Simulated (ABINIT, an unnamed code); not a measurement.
**CaSe (Fm-3m): changed settings of a GW run in ABINIT**

What do changed inputs do to GW on CaSe (Fm-3m)?

Program: ABINIT 10.8.3. Level of theory: LDA and many-body steps on it, plane waves. Results are calculated unless marked as measured.

The database entry behind the starting cell differs from later determinations by our own check (0.1 to 0.3 % short, probably kX units), so it need not match the best structure at ambient conditions.

### 1. The starting structure

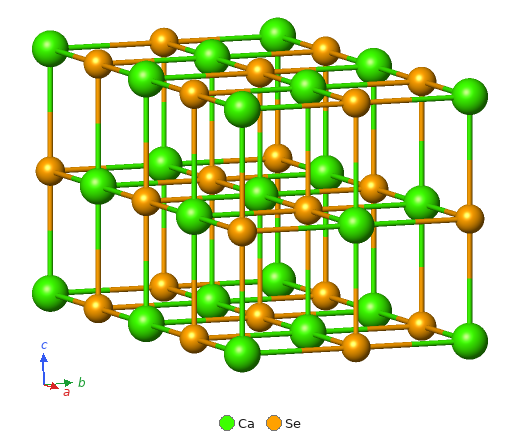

The starting structure, seen slightly off an axis (calcium green, selenium orange). 2×1×1 cells are drawn. This picture shows the conventional cell, with its axes. Some periodic images of atoms are drawn too.

The cell and positions come from the Crystallography Open Database and are kept as given unless a step says otherwise.

### 2. Screening, 4×4×4 mesh, 79 bands, screening to 141.5 eV

This step: ABINIT 10.8.3; RPA screening on LDA, plane waves, norm-conserving pseudopotentials.

The RPA dielectric matrix is built and inverted for each q.

File run.abi:

```
acell 3*1.0 Angstrom
rprim 
  -0.000000000000 2.956000000000 2.956000000000
  2.956000000000 -0.000000000000 2.956000000000
  2.956000000000 2.956000000000 -0.000000000000
ntypat 2
znucl 20 34
natom 2
typat 1 2
xred 
  0.000000000000 0.000000000000 0.000000000000
  0.500000000000 0.500000000000 0.500000000000
pp_dirpath "pseudos"
pseudos "Ca.upf, Se.upf"
ecut 48
ngkpt 4 4 4
nshiftk 1
shiftk 0 0 0
kptopt 1
chksymbreak 0
istwfk *1
occopt 1
irdwfk 1
optdriver 3
nband 79
ecuteps 5.2
inclvkb 2
awtr 1
symchi 1
indata_prefix "in"
outdata_prefix "out"
tmpdata_prefix "tmp"
```

Run with:

```
$ OMP_NUM_THREADS=1 mpirun -n 4 abinit run.abi > log
```

The program printed:

```text
.Version 10.8.3 of ABINIT. v10.8.2 released Aug 2026.

 Symmetries : space group Fm -3 m (#225); Bravais cF (face-center cubic)
[... echo of the input left out ...]
== DATASET  1 ==================================================================
-   mpi_nproc: 4, omp_nthreads: 1 (-1 if OMP is not activated)

--- !DatasetInfo
iteration_state: {dtset: 1, }
dimensions: {natom: 2, nkpt: 8, mband: 79, nsppol: 1, nspinor: 1, nspden: 1, mpw: 5577, }
cutoff_energies: {ecut:  48.0, pawecutdg:  -1.0, }
electrons: {nelect:   3.40000000E+01, charge:   0.00000000E+00, occopt:   1.00000000E+00, tsmear:   1.00000000E-02, }

 SCREENING: Calculation of the susceptibility and dielectric matrices

 Based on a program developped by R.W. Godby, V. Olevano, G. Onida, and L. Reining.
 Incorporated in ABINIT by V. Olevano, G.-M. Rignanese, and M. Torrent.
.Using double precision arithmetic ; gwpc =  8

[... cell and pseudopotentials left out ...]
--------------------------------------------------------------------------------

 ==== K-mesh for the wavefunctions ====
 Number of points in the irreducible wedge :     8
[... list of points left out ...]
 Together with 48 symmetry operations and time-reversal symmetry
 yields    64 points in the full Brillouin Zone.

 ==== Q-mesh for the screening function ====
 Number of points in the irreducible wedge :     8
[... list of points left out ...]
 Together with 48 symmetry operations and time-reversal symmetry
 yields    64 points in the full Brillouin Zone.

 setmesh: FFT mesh size selected  =    36x   36x   36
          total number of points  =        46656

 vcoul_init : cutoff-mode = AUXILIARY_FUNCTION
 q-points for optical limit:   1
     1)      0.000010    0.000020    0.000030

- screening: taking advantage of time-reversal symmetry
- Maximum band index for partially occupied states nbvw = 17
- Remaining bands to be divided among processors   nbcw = 62
- Number of bands treated by each node ~15

 Number of electrons calculated from density =   34.0000; Expected =   34.0000
 average of density, n =  0.097530
 r_s =    1.3477
 omega_plasma =   30.1249 [eV]

 calculating chi0 at frequencies [eV] :
  1    0.000000E+00    0.000000E+00
  2    0.000000E+00    3.012487E+01

--------------------------------------------------------------------------------
  q-point number  1        q = ( 0.000000, 0.000000, 0.000000) [r.l.u.]
--------------------------------------------------------------------------------
[... chi0 elements left out ...]
 For q-point:  0.000010 0.000020 0.000030
  dielectric constant =   6.2736
  dielectric constant without local fields =   7.2961

  Average fulfillment of the sum rule on Im[epsilon] for q-point    1 :     37.39  [%]
[... wings left out ...]
  q-point number  2        q = ( 0.250000, 0.000000, 0.000000) [r.l.u.]
--------------------------------------------------------------------------------
[... chi0 elements left out ...]
  Average fulfillment of the sum rule on Im[epsilon] for q-point    2 :     43.71  [%]

 [... 6 further q-points ...]
```

The job ended after 46 s (4 MPI ranks of Arm Neoverse V1, shared host; peak memory 1.3 GiB).

This step gave:

| Quantity | Value |
| --- | --- |
| ε∞ with local fields, on this mesh, along the program's q direction | 6.274 |
| the same without local fields | 7.296 |
| plasma frequency | 30.12 eV |
| plane waves in the screening matrix | 181 |

Local fields lower ε∞ by 14 %. On a Γ-centred mesh this coarse the value itself is usually too large, while a short band sum pulls it down.

### 3. Base

The self-energy is evaluated for the states that the input lists, and the levels follow from it, in one-shot runs by the linearised quasiparticle equation.

This step: G0W0 on LDA, plane waves, norm-conserving pseudopotentials.

Edit run.abi of step 2 so:

```diff
@@ -23,8 +23,17 @@
 irdwfk 1
-optdriver 3
+optdriver 4
 nband 79
+gwcalctyp 0
+ecutsigx 48
+symsigma 1
+nkptgw 2
+kptgw 
+  0.0000000000 0.0000000000 0.0000000000
+  0.5000000000 0.5000000000 0.0000000000
+bdgw 
+  15 21
+  16 19
 ecuteps 5.2
-inclvkb 2
-awtr 1
-symchi 1
+irdscr 1
+ppmodel 1
 indata_prefix "in"
```

The program printed:

```text
.Version 10.8.3 of ABINIT. v10.8.2 released Aug 2026.

 Symmetries : space group Fm -3 m (#225); Bravais cF (face-center cubic)
[... echo of the input left out ...]
== DATASET  1 ==================================================================
-   mpi_nproc: 4, omp_nthreads: 1 (-1 if OMP is not activated)

--- !DatasetInfo
iteration_state: {dtset: 1, }
dimensions: {natom: 2, nkpt: 8, mband: 79, nsppol: 1, nspinor: 1, nspden: 1, mpw: 5577, }
cutoff_energies: {ecut:  48.0, pawecutdg:  -1.0, }
electrons: {nelect:   3.40000000E+01, charge:   0.00000000E+00, occopt:   1.00000000E+00, tsmear:   1.00000000E-02, }

 SIGMA: Calculation of the GW corrections

 Based on a program developped by R.W. Godby, V. Olevano, G. Onida, and L. Reining.
 Incorporated in ABINIT by V. Olevano, G.-M. Rignanese, and M. Torrent.
.Using double precision arithmetic ; gwpc =  8

[... cell and pseudopotentials left out ...]
--------------------------------------------------------------------------------

 ==== K-mesh for the wavefunctions ====
 Number of points in the irreducible wedge :     8
[... list of points left out ...]
 Together with 48 symmetry operations and time-reversal symmetry
 yields    64 points in the full Brillouin Zone.

 ==== Q-mesh for screening function ====
 Number of points in the irreducible wedge :     8
[... list of points left out ...]
 Together with 48 symmetry operations and time-reversal symmetry
 yields    64 points in the full Brillouin Zone.

 vcoul_init : cutoff-mode = AUXILIARY_FUNCTION
 q-points for optical limit:   1
     1)      0.000010    0.000020    0.000030
 setmesh: FFT mesh size selected  =    50x   50x   50
          total number of points  =       125000

 Number of electrons calculated from density =   34.0000; Expected =   34.0000
 average of density, n =  0.097530
 r_s =    1.3477
 omega_plasma =   30.1249 [eV]

 === KS Band Gaps ===
  >>>> For spin  1
   Minimum direct gap =   2.8166 [eV], located at k-point      :   0.5000  0.5000  0.0000
   Fundamental gap    =   1.8738 [eV], Top of valence bands at :   0.0000  0.0000  0.0000
                                       Bottom of conduction at :   0.5000  0.5000  0.0000
 SIGMA fundamental parameters:
 PLASMON POLE MODEL  1
 number of plane-waves for SigmaX                 5577
 number of plane-waves for SigmaC and W            181
 number of plane-waves for wavefunctions          5577
 number of bands                                    79
 number of independent spin polarizations            1
 number of spinorial components                      1
 number of k-points in IBZ                           8
 number of q-points in IBZ                           8
 number of symmetry operations                      48
 number of k-points in BZ                           64
 number of q-points in BZ                           64
 number of frequencies for dSigma/dE                 9
 frequency step for dSigma/dE [eV]                0.25
 number of omega for Sigma on real axis              0
 max omega for Sigma on real axis  [eV]           0.00
 zcut for avoiding poles [eV]                     0.10

 EPSILON^-1 parameters (SCR file):
 dimension of the eps^-1 matrix on file            181
 dimension of the eps^-1 matrix used               181
 number of plane-waves for wavefunctions          5577
 number of bands                                    79
 number of q-points in IBZ                           8
 number of frequencies                               2
 number of real frequencies                          1
 number of imag frequencies                          1

 matrix elements of self-energy operator (all in [eV])

 Perturbative Calculation

--- !SelfEnergy_ee
iteration_state: {dtset: 1, }
kpoint     : [   0.000,    0.000,    0.000, ]
spin       : 1
KS_gap     :    3.093
QP_gap     :    4.250
Delta_QP_KS:    1.157
data: !SigmaeeData |
     Band     E0 <VxcDFT>   SigX SigC(E0)      Z dSigC/dE  Sig(E)    E-E0       E
       15   4.497 -14.498 -16.679   1.783   0.802  -0.247 -14.818  -0.320   4.177
       16   4.497 -14.498 -16.679   1.783   0.802  -0.247 -14.818  -0.320   4.177
       17   4.497 -14.498 -16.679   1.783   0.802  -0.247 -14.818  -0.320   4.177
       18   7.590 -11.006  -6.321  -3.669   0.824  -0.214 -10.169   0.837   8.427
       19   8.050 -12.301  -6.145  -4.269   0.810  -0.234 -10.772   1.529   9.579
       20   8.050 -12.301  -6.145  -4.269   0.810  -0.234 -10.772   1.529   9.579
       21   8.050 -12.301  -6.145  -4.269   0.810  -0.234 -10.772   1.529   9.579

--- !SelfEnergy_ee
iteration_state: {dtset: 1, }
kpoint     : [   0.500,    0.500,    0.000, ]
spin       : 1
KS_gap     :    2.817
QP_gap     :    4.361
Delta_QP_KS:    1.545
data: !SigmaeeData |
     Band     E0 <VxcDFT>   SigX SigC(E0)      Z dSigC/dE  Sig(E)    E-E0       E
       16   3.554 -13.651 -16.273   1.994   0.798  -0.253 -14.152  -0.501   3.053
       17   3.554 -13.651 -16.273   1.994   0.798  -0.253 -14.152  -0.501   3.053
       18   6.371 -10.383  -5.401  -3.709   0.820  -0.220  -9.339   1.044   7.415
       19   9.344 -10.420  -5.362  -4.016   0.821  -0.218  -9.564   0.855  10.199

== END DATASET(S) ==============================================================
================================================================================

 -outvars: echo values of variables after computation  --------
           etotal      0.0000000000E+00
            nband          79
             nkpt           8
          spgroup         225
 [... the other variables as echoed above ...]

 Calculation completed.
```

Elapsed: 8.8 s, on 4 MPI ranks; peak memory 1.1 GiB; 35 s of CPU time.

This step gave:

```
G0W0 gap on the points computed              : 3.238 eV
starting gap on the mesh                     : 1.874 eV
k of the valence top                         : 0, 0, 0
k of the conduction bottom                   : 0.5, 0.5, 0
Z at the valence top                         : 0.802
Z at the conduction bottom                   : 0.82
least direct G0W0 gap on the computed points : 4.25 eV
```

The gap on the mesh goes from 1.87 eV to 3.24 eV, a correction of +1.36 eV.

### 4. No symmetry in the self-energy

Edit run.abi of step 3 so:

```diff
@@ -27,3 +27,3 @@
 ecutsigx 48
-symsigma 1
+symsigma 0
 nkptgw 2
```

The program printed:

```text
.Version 10.8.3 of ABINIT. v10.8.2 released Aug 2026.

 Symmetries : space group Fm -3 m (#225); Bravais cF (face-center cubic)
[... echo of the input left out ...]
== DATASET  1 ==================================================================
-   mpi_nproc: 4, omp_nthreads: 1 (-1 if OMP is not activated)

--- !DatasetInfo
iteration_state: {dtset: 1, }
dimensions: {natom: 2, nkpt: 8, mband: 79, nsppol: 1, nspinor: 1, nspden: 1, mpw: 5577, }
cutoff_energies: {ecut:  48.0, pawecutdg:  -1.0, }
electrons: {nelect:   3.40000000E+01, charge:   0.00000000E+00, occopt:   1.00000000E+00, tsmear:   1.00000000E-02, }

 SIGMA: Calculation of the GW corrections

 Based on a program developped by R.W. Godby, V. Olevano, G. Onida, and L. Reining.
 Incorporated in ABINIT by V. Olevano, G.-M. Rignanese, and M. Torrent.
.Using double precision arithmetic ; gwpc =  8

[... cell and pseudopotentials left out ...]
--------------------------------------------------------------------------------

 ==== K-mesh for the wavefunctions ====
 Number of points in the irreducible wedge :     8
[... list of points left out ...]
 Together with 48 symmetry operations and time-reversal symmetry
 yields    64 points in the full Brillouin Zone.

 ==== Q-mesh for screening function ====
 Number of points in the irreducible wedge :     8
[... list of points left out ...]
 Together with 48 symmetry operations and time-reversal symmetry
 yields    64 points in the full Brillouin Zone.

 vcoul_init : cutoff-mode = AUXILIARY_FUNCTION
 q-points for optical limit:   1
     1)      0.000010    0.000020    0.000030
 setmesh: FFT mesh size selected  =    50x   50x   50
          total number of points  =       125000

 Number of electrons calculated from density =   34.0000; Expected =   34.0000
[...]
number of omega for Sigma on real axis              0
 max omega for Sigma on real axis  [eV]           0.00
 zcut for avoiding poles [eV]                     0.10

 EPSILON^-1 parameters (SCR file):
 dimension of the eps^-1 matrix on file            181
 dimension of the eps^-1 matrix used               181
 number of plane-waves for wavefunctions          5577
 number of bands                                    79
 number of q-points in IBZ                           8
 number of frequencies                               2
 number of real frequencies                          1
 number of imag frequencies                          1

 matrix elements of self-energy operator (all in [eV])

 Perturbative Calculation

--- !SelfEnergy_ee
iteration_state: {dtset: 1, }
kpoint     : [   0.000,    0.000,    0.000, ]
spin       : 1
KS_gap     :    3.093
QP_gap     :    4.250
Delta_QP_KS:    1.157
data: !SigmaeeData |
     Band     E0 <VxcDFT>   SigX SigC(E0)      Z dSigC/dE  Sig(E)    E-E0       E
       15   4.497 -14.498 -16.679   1.783   0.802  -0.247 -14.817  -0.319   4.178
       16   4.497 -14.498 -16.679   1.782   0.802  -0.247 -14.818  -0.320   4.177
       17   4.497 -14.498 -16.679   1.783   0.802  -0.247 -14.817  -0.319   4.178
[...]
--- !SelfEnergy_ee
iteration_state: {dtset: 1, }
kpoint     : [   0.500,    0.500,    0.000, ]
spin       : 1
KS_gap     :    2.817
QP_gap     :    4.361
Delta_QP_KS:    1.544
data: !SigmaeeData |
     Band     E0 <VxcDFT>   SigX SigC(E0)      Z dSigC/dE  Sig(E)    E-E0       E
[...]
18   6.371 -10.383  -5.401  -3.709   0.820  -0.220  -9.339   1.044   7.415
       19   9.344 -10.420  -5.362  -4.016   0.821  -0.218  -9.564   0.855  10.199

== END DATASET(S) ==============================================================
================================================================================

 -outvars: echo values of variables after computation  --------
           etotal      0.0000000000E+00
            nband          79
             nkpt           8
          spgroup         225
 [... the other variables as echoed above ...]

 Calculation completed.
```

It took 40 s on 4 MPI ranks; peak memory 1.1 GiB.

Numbers from this step:

```yaml
g0w0_gap_on_the_points_computed: 3.237 eV
starting_gap_on_the_mesh: 1.874 eV
k_of_the_valence_top: 0, 0, 0
k_of_the_conduction_bottom: 0.5, 0.5, 0
z_at_the_valence_top: 0.802
z_at_the_conduction_bottom: 0.82
least_direct_g0w0_gap_on_the_computed_points: 4.249 eV
```

Against G0W0 in ABINIT (4×4×4 mesh, 79 bands, screening to 141.5 eV, Godby-Needs plasmon pole), the gap moves by −0.001 eV.

### 5. Exchange cutoff of one hartree

Edit run.abi of step 4 so:

```diff
@@ -26,4 +26,4 @@
 gwcalctyp 0
-ecutsigx 48
-symsigma 0
+ecutsigx 1
+symsigma 1
 nkptgw 2
```

The program printed:

```text
.Version 10.8.3 of ABINIT. v10.8.2 released Aug 2026.

 Symmetries : space group Fm -3 m (#225); Bravais cF (face-center cubic)
[... echo of the input left out ...]
== DATASET  1 ==================================================================
-   mpi_nproc: 4, omp_nthreads: 1 (-1 if OMP is not activated)

--- !DatasetInfo
iteration_state: {dtset: 1, }
dimensions: {natom: 2, nkpt: 8, mband: 79, nsppol: 1, nspinor: 1, nspden: 1, mpw: 5577, }
cutoff_energies: {ecut:  48.0, pawecutdg:  -1.0, }
electrons: {nelect:   3.40000000E+01, charge:   0.00000000E+00, occopt:   1.00000000E+00, tsmear:   1.00000000E-02, }

 SIGMA: Calculation of the GW corrections

 Based on a program developped by R.W. Godby, V. Olevano, G. Onida, and L. Reining.
 Incorporated in ABINIT by V. Olevano, G.-M. Rignanese, and M. Torrent.
.Using double precision arithmetic ; gwpc =  8

[... cell and pseudopotentials left out ...]
--------------------------------------------------------------------------------

 ==== K-mesh for the wavefunctions ====
 Number of points in the irreducible wedge :     8
[... list of points left out ...]
 Together with 48 symmetry operations and time-reversal symmetry
 yields    64 points in the full Brillouin Zone.

 ==== Q-mesh for screening function ====
 Number of points in the irreducible wedge :     8
[... list of points left out ...]
 Together with 48 symmetry operations and time-reversal symmetry
 yields    64 points in the full Brillouin Zone.

 vcoul_init : cutoff-mode = AUXILIARY_FUNCTION
 q-points for optical limit:   1
     1)      0.000010    0.000020    0.000030
 setmesh: FFT mesh size selected  =    27x   27x   27
          total number of points  =        19683

 Number of electrons calculated from density =   34.0000; Expected =   34.0000
[...]
number of omega for Sigma on real axis              0
 max omega for Sigma on real axis  [eV]           0.00
 zcut for avoiding poles [eV]                     0.10

 EPSILON^-1 parameters (SCR file):
 dimension of the eps^-1 matrix on file            181
 dimension of the eps^-1 matrix used                15
 number of plane-waves for wavefunctions          5577
 number of bands                                    79
 number of q-points in IBZ                           8
 number of frequencies                               2
 number of real frequencies                          1
 number of imag frequencies                          1

 matrix elements of self-energy operator (all in [eV])

 Perturbative Calculation

--- !SelfEnergy_ee
iteration_state: {dtset: 1, }
kpoint     : [   0.000,    0.000,    0.000, ]
spin       : 1
KS_gap     :    3.093
QP_gap     :    3.269
Delta_QP_KS:    0.176
data: !SigmaeeData |
     Band     E0 <VxcDFT>   SigX SigC(E0)      Z dSigC/dE  Sig(E)    E-E0       E
       15   4.497 -14.498 -12.625   2.153   0.820  -0.219 -11.195   3.303   7.800
       16   4.497 -14.498 -12.625   2.153   0.820  -0.219 -11.195   3.303   7.800
       17   4.497 -14.498 -12.625   2.153   0.820  -0.219 -11.195   3.303   7.800
[...]
--- !SelfEnergy_ee
iteration_state: {dtset: 1, }
kpoint     : [   0.500,    0.500,    0.000, ]
spin       : 1
KS_gap     :    2.817
QP_gap     :    3.027
Delta_QP_KS:    0.210
data: !SigmaeeData |
     Band     E0 <VxcDFT>   SigX SigC(E0)      Z dSigC/dE  Sig(E)    E-E0       E
[...]
18   6.371 -10.383  -3.272  -3.644   0.826  -0.211  -7.521   2.862   9.233
       19   9.344 -10.420  -3.071  -3.828   0.827  -0.209  -7.507   2.912  12.256

== END DATASET(S) ==============================================================
================================================================================

 -outvars: echo values of variables after computation  --------
           etotal      0.0000000000E+00
            nband          79
             nkpt           8
          spgroup         225
 [... the other variables as echoed above ...]

 Calculation completed.
```

It took 3.6 s on 4 MPI ranks; peak memory 0.64 GiB; 14 s of CPU time.

The run ended normally, though the input holds a fault or crude settings.

The fault put into this input: exchange cutoff of one hartree. It printed a gap of 1.43 eV, an artefact of the input.

### 6. The runs together

Times are wall times on 4 MPI ranks of Arm Neoverse V1, shared host, good to a factor of about two. A run's time includes the screening step that it read.

| run | mesh | bands | screening cutoff (eV) | DFT gap (eV) | gap on the mesh (eV) | direct (eV) | ε∞ used | time |
| --- | --- | --- | --- | --- | --- | --- | --- | --- |
| base | 4×4×4 | 79 | 141.5 | 1.874 | 3.238 | 4.250 | 6.27 | 55 s |
| no symmetry in the self-energy | 4×4×4 | 79 | 141.5 | 1.874 | 3.237 | 4.249 | 6.27 | 86 s |

### 7. Summary of results

```
base                           : 3.238 eV
no symmetry in the self-energy : 3.237 eV
known limits                   : not at the basis limit; no spin-orbit coupling; coarse k mesh
```

In words: No symmetry in the self-energy: −0.001 eV against base (keys changed: symsigma). Bands and cutoff are finite, so the gap is not at the basis limit. The miss can reach some tenths of an eV and take either sign; the mesh is an error of its own. In the G0W0 runs levels were corrected at 2 k points alone, so a gap called «on the mesh» is the least over those, and an edge elsewhere would be missed. The 4×4×4 mesh is coarse for this cell, which bears on the long-range parts of exchange and screening. The many-body steps are scalar-relativistic: spin-orbit coupling is not in them.

[Paths, hosts, dates, memory and timing lines, banners, echoed tables and standing remarks are left out of the program output.]

[Logs are printed without paths, hosts, clocks, repeated set-up lines and the standing remarks that a program may print on its own settings, such as how far it seeks lower states.]

[Runs of the session that timed out or met a known fault of the program may be left out.]

[Hosts, paths, dates, database ids (printed as entryN), source tags and the programs' standing remarks are cut or masked in the printed files.]

[G0W0 gaps are taken among the corrected bands and points alone; a level outside them can change the order at an edge.]

[Where the unnamed code stands beside ABINIT at settings called matched, ABINIT's density can come from a denser mesh and the files from another edition; pairs whose starting gaps differed by over 0.03 eV were left out, so agreement reads better than it is.]
